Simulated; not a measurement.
## Run report: ZnGaAsSe, geometry relaxation (part 1 of 3)

ZnGaAsSe (interface cell, 20 atoms in the cell), computed with DFT PBEsol, scalar-relativistic, plane waves, PAW, no spin polarisation.

The structure derives from an entry of the Crystallography Open Database. It belongs to a series of runs on one base structure; here: coherent stack. Figures and captions count atoms from 1; the log counts them from 0 in places.

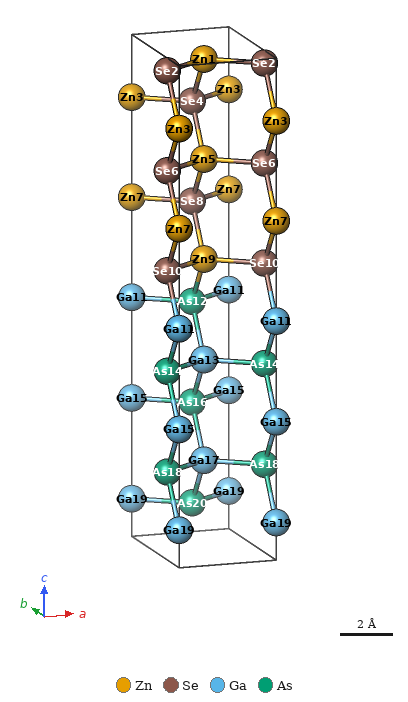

*The input geometry (ball-and-stick view of the reduced cell, seen slightly off an axis; atoms are numbered from 1 in the order of the input). An atom can appear more than once, as a periodic image.*

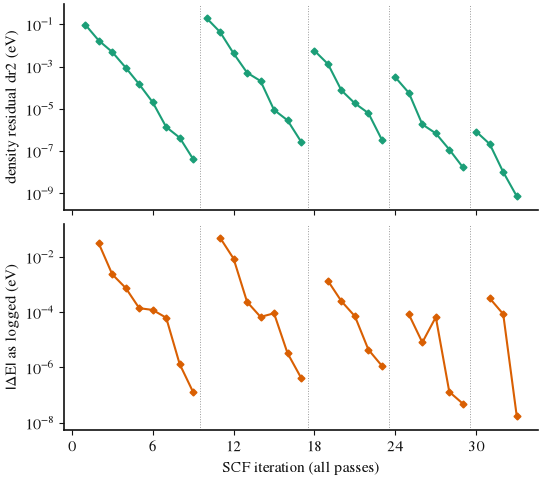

*Convergence of the self-consistent field: density residual dr2 and size of the energy change against the SCF iteration. The dotted lines part the SCF passes of the relaxation: geometry steps, rejected trials and re-solves on a re-selected basis.*

The 5 passes take 4 to 9 iterations each, 33 in all.

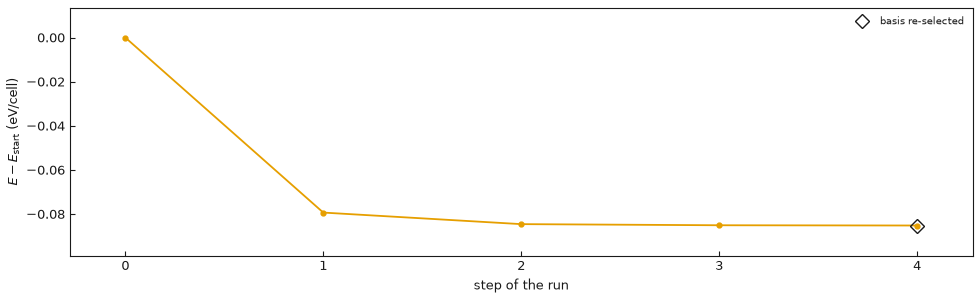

*Progress of the relaxation, step by step (the first geometry is step 0 here and step 1 in the log).*

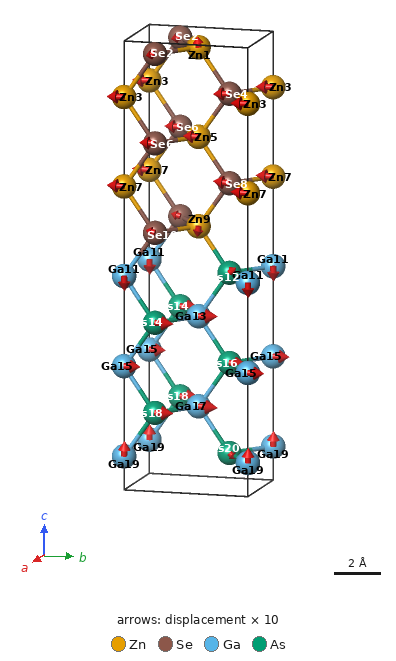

*The starting structure with the displacements as red arrows, magnified 10 times (ball-and-stick view of the reduced cell, seen slightly off an axis).*

The largest moves relative to the cell, 0.087 Å, are those of Ga13 and Ga17. By element the largest moves are Ga 0.087 Å, As 0.084 Å, Zn 0.080 Å, Se 0.076 Å. Cell: a stays at 3.983 Å, b stays at 5.633 Å, c 19.988 → 20.008 Å (+0.1 %). Volume +0.1 %. Among the contacts that change: Se10–Ga11 2.443 → 2.485 Å, Zn1–As20 2.443 → 2.406 Å, Se2–Zn3 2.439 → 2.456 Å, Ga11–As12 2.443 → 2.429 Å. Among the angles that change: Se10–Ga11–As12 109.4° → 106.3°, Ga11–As12–Ga13 109.4° → 106.5°, As12–Ga11–As14 109.4° → 112.2°. Over 3 geometry steps the energy falls by 85.1 meV per cell of the calculation. The largest force component goes from 0.4 to 0.0051 eV/Å. Pressure: 0.31 GPa at the start and 0.22 GPa at the end. A last SCF at the same geometry on a re-selected plane-wave basis shifts the energy by −0.1 meV per cell of the calculation. (Atoms are counted from 1 in the order of the input.)

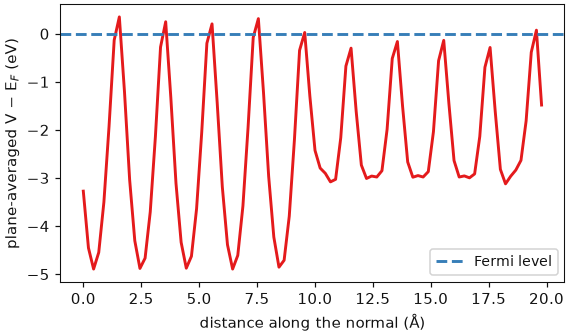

*Plane average of the electrostatic potential energy of an electron across the cell, from the Fermi level.*

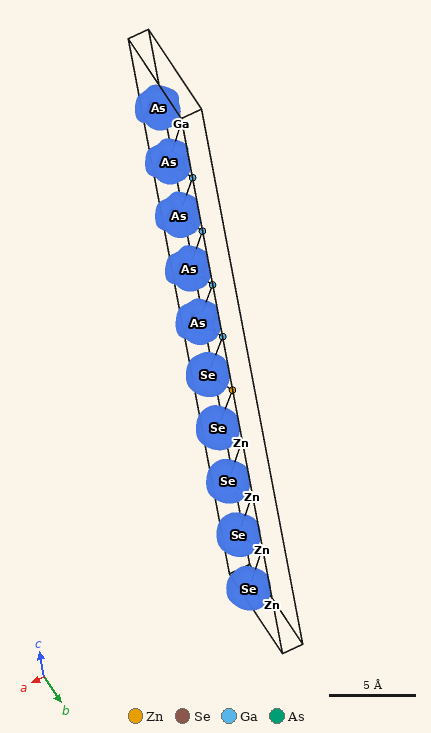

*Isosurface of the electron localisation function at 0.6 (blue), seen slightly off an axis. Core shells and regions of very low density are left out. Sticks mark near contacts. The outline is the calculation cell.*

Values along the shortest contacts: Zn–As (2.41 Å): the ELF peaks at about 0.75 between the atoms (localised, shared-pair bonding). Ga–As (2.43 Å): the ELF peaks at about 0.75 between the atoms, which marks localised, shared-pair bonding. The fields are those of the smooth PAW valence density.

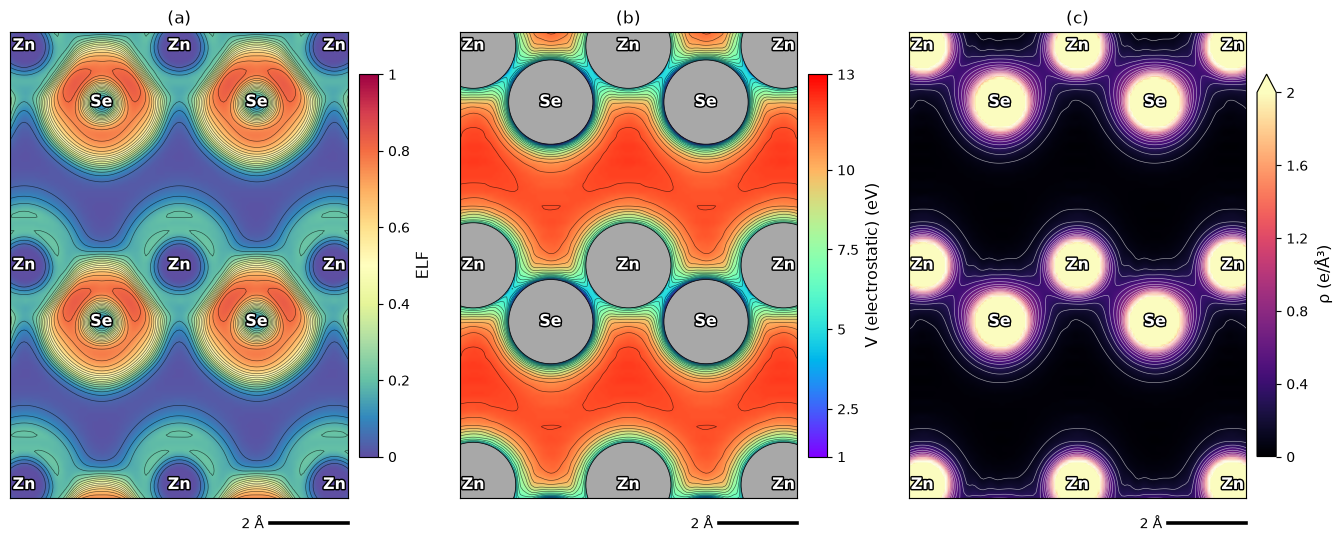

*(a) ELF; (b) electrostatic potential (local pseudopotential plus Hartree) felt by an electron; (c) valence charge density (pseudo) on the (001) plane of the calculation cell. Grey discs, where drawn, cover atomic cores.*

Zn–Se (2.46 Å): ρ at the midpoint is about 0.46 e/Å³; the ELF is about 0.60 at the midpoint. Away from the nuclei the density in this plane falls to 0.01 e/Å³ at its lowest. Outside the cores the potential energy rises away from the atoms and is highest about 2.3 Å from the nearest atoms; outside the discs it spans about 10 eV, and its zero is arbitrary.

These pictures come from the run below.

Input file
```yaml
crystal:
  lattice:
    - [3.9832742419, 0.0, 0.0]
    - [0.0, 5.6332004556, 0.0]
    - [19.9161865662, -28.1658870909, 19.9877786687]
  atoms:
    - { symbol: Zn, position: [0.3749247296, -0.3749240815, 0.025015286] }
    - { symbol: Se, position: [0.8749247296, 0.3750759185, 0.025015286] }
    - { symbol: Zn, position: [0.3767156265, -0.376712397, 0.1246580304] }
    - { symbol: Se, position: [0.8767156265, 0.373287603, 0.1246580304] }
    - { symbol: Zn, position: [0.3785065234, -0.3785007125, 0.2243007748] }
    - { symbol: Se, position: [0.8785065234, 0.3714992875, 0.2243007748] }
    - { symbol: Zn, position: [0.3802974203, -0.380289028, 0.3239435192] }
    - { symbol: Se, position: [0.8802974203, 0.369710972, 0.3239435192] }
    - { symbol: Zn, position: [0.3820883172, -0.3820773435, 0.4235862636] }
    - { symbol: Se, position: [0.8820883172, 0.3679226565, 0.4235862636] }
    - { symbol: Ga, position: [0.3820886337, -0.3815682487, 0.523586167] }
    - { symbol: As, position: [0.8820880007, 0.3674135618, 0.5235863602] }
    - { symbol: Ga, position: [0.3802977368, -0.3797799332, 0.6239434226] }
    - { symbol: As, position: [0.8802971038, 0.3692018773, 0.6239436158] }
    - { symbol: Ga, position: [0.3785068399, -0.3779916177, 0.7243006782] }
    - { symbol: As, position: [0.8785062069, 0.3709901928, 0.7243008714] }
    - { symbol: Ga, position: [0.376715943, -0.3762033022, 0.8246579338] }
    - { symbol: As, position: [0.87671531, 0.3727785083, 0.824658127] }
    - { symbol: Ga, position: [0.374925046, -0.3744149868, 0.9250151894] }
    - { symbol: As, position: [0.8749244131, 0.3745668238, 0.9250153826] }
basis:
  ecutwfc: 420
kpoints:
  mp_grid: { grid: [9, 6, 2] }
hamiltonian:
  xc: pbesol
scf:
  occupations: { method: gaussian, width: 0.02 }
output:
  forces: true
  stress: true
  eigenvalues: true
  populations: true
  write_density: true
  write_potential: true
  elf: true
  volumetric_format: npy
relax:
  adjacent_minimum: "off"
  f_tol: 0.02
  max_steps: 70
  cell: { fix: [a, b, gamma], stress_tol: 0.15 }
```

Run as:
```bash
dft run input.yaml --threads 2 --pin off --max-ram 5120MiB --backend cpu --events-out ev --progress --plain --runs-dir out
```

Log
```
Warning: 2 symmetry operations that the atoms keep within the bar at which the run's group was sought (crystal.symmetry.tolerance 1.0e-5, or twice it) were not taken beside the 1 unitary ones that the detection took (of a slab, those that keep its plane). If the more symmetric cell is meant, write the vectors of crystal.lattice to more decimals, or, with the positions in fractional coordinates, give it by lengths and angles (which lays the cell in the standard orientation, to which the deck's other Cartesian keys then refer), with the lengths that are meant to be equal typed equal, the angles likewise, and each angle that the symmetry fixes typed at its exact value (of a frozen-density pass: in the run whose state it reads). The detection then takes those 2 too, where the atoms keep them as a group. The lattice (crystal.lattice as typed, or as saved on a frozen-density pass laid at its state's geometry) misses each of them by more than the tolerance, the farthest off changing a squared length by the fraction 1.8e-5. The run does not impose them: its cell is that one, or, where this deck is also told that its lattice was moved onto its group, that cell laid onto the operations that were taken. If the cell is strained on purpose, what lies past the tolerance is rightly left out.
Engine: dft, x86_64-unknown-linux-gnu
Pseudopotentials: kind: paw
Pseudopotential: Zn, paw, valence charge 12, recommended cutoff 420 eV (normal), Zn.paw
Pseudopotential: Se, paw, valence charge 16, recommended cutoff 420 eV (normal), Se.paw
Pseudopotential: Ga, paw, valence charge 13, recommended cutoff 420 eV (normal), Ga.paw
Pseudopotential: As, paw, valence charge 15, recommended cutoff 420 eV (normal), As.paw
Functional definition: PBEsol
  exchange = pbesol_x
  correlation = pbesol_c
Crystal: 20 atoms, lattice volume = 448.497 Å³
Basis set: ecut = 420 eV, 8777 PW (Γ), exchange–correlation on 54×80×540 points (8 copies of the dense FFT grid, shifted against one another)
Bands: 168, of which v1, the nominal top of the filled ones, is band 140 counted from 1 (139 counted from 0)
Symmetry: 1 space group operations
Space group: P1 (ITA 1), of the structure as read, at distance tolerance 7.7e-5 Å
k-points: 56 of 108 (time reversal used)
Non-local potential: Zn, projectors of the file, l = 0: 2, l = 1: 2, l = 2: 3, l = 3: 1
Non-local potential: Se, projectors of the file, l = 0: 2, l = 1: 2, l = 2: 3, l = 3: 1
Non-local potential: Ga, projectors of the file, l = 0: 2, l = 1: 2, l = 2: 3, l = 3: 1
Non-local potential: As, projectors of the file, l = 0: 2, l = 1: 2, l = 2: 3, l = 3: 1
PAW form: soft (Blöchl's): semilocal exchange-correlation on the pseudo side does not see the compensation charge
PAW frozen core: Zn, regenerated for the run's functional, and the local potential with it (the file was generated under x = pbe(κ = 0.804, μ = 0.2195149727645171), c = pbe(β = 0.06672455060314922))
PAW frozen core: Se, regenerated for the run's functional, and the local potential with it (the file was generated under x = pbe(κ = 0.804, μ = 0.2195149727645171), c = pbe(β = 0.06672455060314922))
PAW frozen core: Ga, regenerated for the run's functional, and the local potential with it (the file was generated under x = pbe(κ = 0.804, μ = 0.2195149727645171), c = pbe(β = 0.06672455060314922))
PAW frozen core: As, regenerated for the run's functional, and the local potential with it (the file was generated under x = pbe(κ = 0.804, μ = 0.2195149727645171), c = pbe(β = 0.06672455060314922))
PAW one-centre angular grid: Zn, 590 points (default); XC on 64 Gauss nodes
PAW one-centre angular grid: Se, 590 points (default); XC on 64 Gauss nodes
PAW one-centre angular grid: Ga, 590 points (default); XC on 64 Gauss nodes
PAW one-centre angular grid: As, 590 points (default); XC on 64 Gauss nodes
Initial density: superposition of atomic densities (neutral atoms: chi_scale 0, normalization atom), corrected by the library's trained network
Initial wavefunctions: pseudopotential atomic-orbital guess
Functional: x = pbesol(κ = 0.804, μ = 0.12345679012345678), c = pbesol(β = 0.046)
SCF iter   1: F=—  HF=-86316.333965 eV  |F-HF|=—  |Δ(HF+E_count)|=         —  Δρ=3.75e-3  dr2=9.60e-2  ethr=1.77e-3  ⟨swp⟩=6.0  Hψ=35258  notcnv=0  defer=10
preconditioner: auto → Resta (q_TF=auto, 2.522 Å⁻¹)  ε∞=4.5  [insulator: Δε(μ)=0.380 eV  Ē_g=12.664 eV  σ=0.020 eV  W_gap=1.00  n_scr=130 (ndim 8)  ℏωp=23.5 eV  f_vac=0.099  D(μ)=0.00/eV (n_scr^D=0)  ε∞_Penn≈4.5]
SCF iter   2: F=—  HF=-86316.303086 eV  |F-HF|=—  |Δ(HF+E_count)|=   3.09e-2  Δρ=1.54e-3  dr2=1.70e-2  ethr=3.43e-5  ⟨swp⟩=2.0  Hψ=14297  notcnv=0  defer=1215
SCF iter   3: F=—  HF=-86316.300735 eV  |F-HF|=—  |Δ(HF+E_count)|=   2.35e-3  Δρ=1.03e-3  dr2=4.89e-3  ethr=6.07e-6  ⟨swp⟩=2.0  Hψ=12127  notcnv=0  defer=1215
SCF iter   4: F=—  HF=-86316.299983 eV  |F-HF|=—  |Δ(HF+E_count)|=   7.52e-4  Δρ=4.03e-4  dr2=8.88e-4  ethr=1.75e-6  ⟨swp⟩=2.0  Hψ=11351  notcnv=0  defer=1215
SCF iter   5: F=—  HF=-86316.300123 eV  |F-HF|=—  |Δ(HF+E_count)|=   1.40e-4  Δρ=1.51e-4  dr2=1.45e-4  ethr=3.17e-7  ⟨swp⟩=2.0  Hψ=11553  notcnv=0  defer=1215
SCF iter   6: F=—  HF=-86316.300244 eV  |F-HF|=—  |Δ(HF+E_count)|=   1.21e-4  Δρ=6.54e-5  dr2=2.05e-5  ethr=5.17e-8  ⟨swp⟩=2.0  Hψ=13233  notcnv=0  defer=1215
SCF iter   7: F=—  HF=-86316.300307 eV  |F-HF|=—  |Δ(HF+E_count)|=   6.32e-5  Δρ=2.26e-5  dr2=1.38e-6  ethr=7.32e-9  ⟨swp⟩=2.0  Hψ=16033  notcnv=0  defer=1215
SCF iter   8: F=—  HF=-86316.300308 eV  |F-HF|=—  |Δ(HF+E_count)|=   1.33e-6  Δρ=1.17e-5  dr2=4.32e-7  ethr=4.94e-10  ⟨swp⟩=2.0  Hψ=13233  notcnv=0  defer=1215
SCF iter   9: F=-86316.300308 eV  HF=-86316.300308 eV  |F-HF|=4.34e-8  |Δ(HF+E_count)|=   1.28e-7  Δρ=3.54e-6  dr2=4.19e-8  ethr=3.57e-11  ⟨swp⟩=11.2  Hψ=76487  notcnv=0
SCF 1 converged in 9 iterations: F = -86316.300308 eV  dr2 = 4.19e-8
  greatest PAW one-centre occupation: 1.000 electrons in one spin orbital (limit 2), on the Se atom at site 9 (counted from 0), in its partial waves of l = 2
relax step   1: F+E_penalty+E_count = -86316.30030824 eV  Δ(F+E_penalty+E_count) = +0.000e0 eV  max|allowed force component| = 4.048e-1 eV/Å  Δτ_max = 0.0000 Å  P = +0.313 GPa  Ω = 448.497 Å³  fix = [a, b, gamma]  reactions: a +0.456, b +0.344 GPa; gamma -0.000 GPa/rad  (9 SCF iters, dr2 threshold 1.00e-7 eV, accepted)
Crystal: 20 atoms, lattice volume = 448.951 Å³
Initial density: handed on by an earlier stage of this run
Initial wavefunctions: those handed on with the density
iter 1 solved again at ethr=6.88e-5 eV; its pass at ethr=3.10e-3 eV (dr2=1.93e-1 eV) is discarded
```

Timing: the PBEsol cell relaxation behind this (20 atoms in its input) needed 15 min of wall time on 2 threads of Intel Xeon 6975P-C (Granite Rapids), with a peak memory of 3.2 GiB. The host was shared, so the time is rough. The program was a development build.
